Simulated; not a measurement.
**Single-point calculation, with input and output: C$_{11}$O (part 1 of 3)**

C$_{11}$O (slab, 12 atoms in the cell), computed with DFT, PBE, dispersion d3bj, plane waves, PAW, no spin polarisation.

The structure derives from a Materials Project entry.

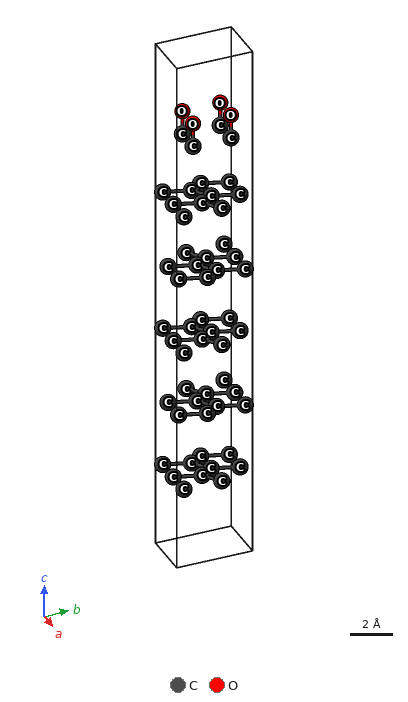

The structure as given in the input (ball-and-stick view of the 2 × 2 repeat of the cell, with the vacuum cut short, seen slightly off an axis).

Input
```yaml
crystal:
  lattice:
    - [2.4655379961, 0.0, 0.0]
    - [-1.2327689981, 2.1341461166, 0.0]
    - [0.0, 0.0, 33.7479673684]
  atoms:
    - { symbol: C, position: [0.0833101797, 0.1666203594, 0.2518670208] }
    - { symbol: C, position: [0.4166898203, 0.8333796406, 0.2518670208] }
    - { symbol: C, position: [0.5833101797, 0.1666203594, 0.3525999904] }
    - { symbol: C, position: [0.9166898203, 0.8333796406, 0.3525999904] }
    - { symbol: C, position: [0.0833397172, 0.1666794343, 0.4531734363] }
    - { symbol: C, position: [0.4166602828, 0.8333205657, 0.4531734363] }
    - { symbol: C, position: [0.5832426952, 0.1664853904, 0.5534431867] }
    - { symbol: C, position: [0.9167573048, 0.8335146096, 0.5534431867] }
    - { symbol: C, position: [0.0832692897, 0.1665385794, 0.6544656116] }
    - { symbol: C, position: [0.4167307103, 0.8334614206, 0.6544656116] }
    - { symbol: C, position: [0.75, 0.5, 0.748220324] }
    - { symbol: O, position: [0.75, 0.5, 0.7818242911] }
kpoints:
  mp_grid: { grid: [12, 12, 1] }
hamiltonian:
  xc: pbe
  dispersion: d3bj
scf:
  occupations: { method: gaussian, width: 0.1 }
  mixing: { preconditioner: kerker_dos }
output:
  forces: true
  eigenvalues: true
efield:
  axis: 3
  dipole_correction: true
  ramp_width: 0.04
accuracy: high
```

Hardware: 1 thread of AMD EPYC (Zen 5), 32 GiB of memory available, shared host.

Command:
```bash
dft run input.yaml --threads 1 --pin off --max-ram 2560MiB --backend cpu --events-out ev --progress --plain --runs-dir out
```

Output
```
Engine: dft, x86_64-unknown-linux-gnu
Pseudopotentials: kind: paw
Pseudopotential: C, paw, valence charge 4, recommended cutoff 420 eV (normal), C.paw
Pseudopotential: O, paw, valence charge 6, recommended cutoff 420 eV (normal), O.paw
Functional definition: PBE
  parameter kappa = 0.804
  parameter beta = 0.06672455060314922
  exchange = pbe_x(kappa = kappa, mu = beta*pi^2/3)
  correlation = pbe_c(beta = beta)
Crystal: 12 atoms, lattice volume = 177.576 Å³
Basis set: ecut = 420 eV, 3347 PW (Γ), exchange–correlation on 40×40×512 points (8 copies of the dense FFT grid, shifted against one another)
Bands: 37, of which v1, the nominal top of the filled ones, is band 25 counted from 1 (24 counted from 0)
Symmetry: 4 space group operations
Space group: Cmm2 (ITA 35), of the structure as read, at distance tolerance 5.6e-5 Å
k-points: 43 of 144
Non-local potential: C, projectors of the file, l = 0: 2, l = 1: 2, l = 2: 1
Non-local potential: O, projectors of the file, l = 0: 2, l = 1: 2, l = 2: 1
PAW form: soft (Blöchl's): semilocal exchange-correlation on the pseudo side does not see the compensation charge
PAW one-centre angular grid: C, 110 points (default); XC on 64 Gauss nodes
PAW one-centre angular grid: O, 110 points (default); XC on 64 Gauss nodes
Initial density: superposition of atomic densities (neutral atoms: chi_scale 0, normalization atom), corrected by the library's trained network
Initial wavefunctions: pseudopotential atomic-orbital guess
Functional: x = pbe(κ = 0.804, μ = 0.2195149727645171), c = pbe(β = 0.06672455060314922)
```

Run time: the run behind this (12 atoms in its input) took 31 s on one thread of AMD EPYC 9R45 (Zen 5). The machine was shared with other jobs. The program was a development build.
